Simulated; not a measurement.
# CaF2 (Fluorite, Fm-3m): gap on mesh against volume, fitted and tested on a withheld row

System: CaF2 (Fluorite, Fm-3m), 2 F and 1 Ca in the cell. From the study “Phonons of CaF2 (Fluorite, Fm-3m) against volume”.

Method: DFT LDA, scalar-relativistic, plane waves, PAW; PAW set soft_1. Settings shared by all rows: cutoff 420 eV, 8×8×8 k-mesh. The PAW files were made for PBE; the program adapts parts of them to the functional of the run, but their partial waves stay those of PBE, an approximation that was not tested in this session. Only the zone centre was solved, so an instability at another wavevector cannot show here.

Each row is one cell with its response, relaxed at fixed volume as far as symmetry leaves anything free; energies are extrapolated to zero smearing, and E0 is that at rest; shape and atoms are relaxed in each cell where symmetry leaves them free.

The table, with one value held back:

| volume (Å³/atom) | gap on mesh (eV) |
| --- | --- |
| 11.328 | 8.057 |
| 11.58 | 7.913 |
| 11.831 | 7.772 |
| 12.083 | ? |
| 12.335 | 7.505 |
| 12.461 | 7.442 |
| 12.587 | 7.379 |
| 12.838 | 7.257 |
| 13.09 | 7.139 |
| 13.342 | 7.026 |

**Question.** What gap on mesh should the row at volume = 12.083 Å³/atom hold? Fit a suitable law to the other rows.

**Law.** While the same band edges bound the gap, it moves smoothly with the deformation; a parabola in u = ln(V/12.461) holds the slope and its change. In symbols, E_g = c0 + c1 u + c2 u², with gap on mesh in eV.

**Fit.** Least squares on 9 rows gives c0 = 7.44165, c1 = -6.24783 and c2 = 2.26252.

| volume (Å³/atom) | u | computed | fit | computed − fit |
| --- | --- | --- | --- | --- |
| 11.328 | -0.095326 | 8.057 | 8.0578 | -0.0008 |
| 11.58 | -0.073324 | 7.913 | 7.9119 | 0.0011 |
| 11.831 | -0.051881 | 7.772 | 7.7719 | 0.0001 |
| 12.335 | -0.010163 | 7.505 | 7.5054 | -0.0004 |
| 12.461 | 0 | 7.442 | 7.4417 | 0.0004 |
| 12.587 | 0.010061 | 7.379 | 7.3790 | 0.0000 |
| 12.838 | 0.029806 | 7.257 | 7.2574 | -0.0004 |
| 13.09 | 0.049245 | 7.139 | 7.1395 | -0.0005 |
| 13.342 | 0.068313 | 7.026 | 7.0254 | 0.0006 |

The slope at u = 0 is -6.25 eV per unit of ln V, the volume deformation potential of the gap.

**Prediction.** At volume = 12.083 Å³/atom, u = -0.030804, so the law predicts 7.6363 eV. The computed value is 7.636 eV, within one unit of its last digit of the prediction. The row lies between fitted rows, so this is an interpolation. The miss is of the size of the rounding of the printed values.

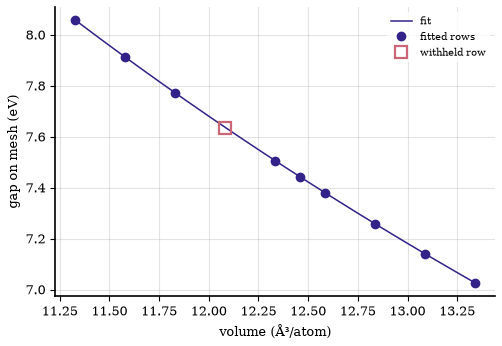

The rows, the fitted law and the withheld row.

Measured cost of this study's runs, whether or not they are used above (LDA, CaF2, 3 atoms, k-mesh 8×8×8, cutoff 420 eV), all on 4 threads of Arm Neoverse V1, shared host:

| run | runs | wall time |
| --- | --- | --- |
| cell relaxation | 2 | 1.1 to 3.4 s each |
| DFPT phonons and Raman tensors | 1 | 66 s |
| SCF | 9 | 0.48 to 0.66 s each |
| DFPT phonons | 9 | 7.1 to 8.8 s each |

[Hosts, paths, dates, database ids (printed as entryN), source tags and the programs' standing remarks are cut or masked in the printed files.]
